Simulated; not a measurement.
# MnO: spin-wave dispersion

Manganosite (MnO) in the cubic space group Fm3̄m, a = 4.446 Å. Magnons computed with PBEsol with a Hubbard term (U − J = 4.0 eV on Mn, a chosen value on which the result depends), from exchange couplings between the atomic moments.

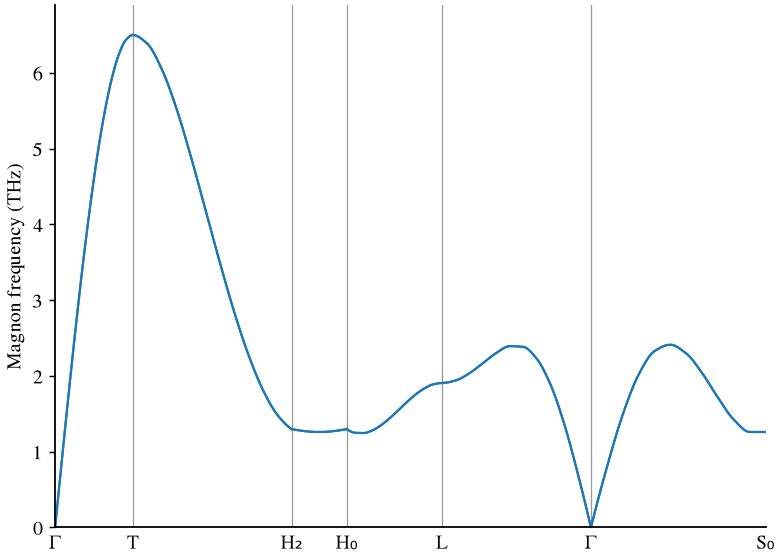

The order computed is antiferromagnetic, with moments of 4.23 μB on Mn. It is the lowest of the few orders that were tried for this material, which needn't be the order found in nature. Two branches, one for each magnetic atom of the cell and coinciding, reach up to 6.50 THz, at T. From Γ towards T the energy starts out roughly in proportion to the wavevector, as it should in an antiferromagnet. The path runs in the Brillouin zone of the magnetic cell, which is smaller than that of the crystal. Spin–orbit coupling, which would open a small gap at Γ, is left out.

The run (SCF, exchange couplings and bands, from a saved state, PBEsol+U, spin-polarised, MnO, 4 atoms, k-mesh 10×10×5, cutoff 420 eV) took 56 s on 4 threads of Intel Xeon 6975P-C (Granite Rapids), shared host. The earlier runs whose files it reads are not counted.
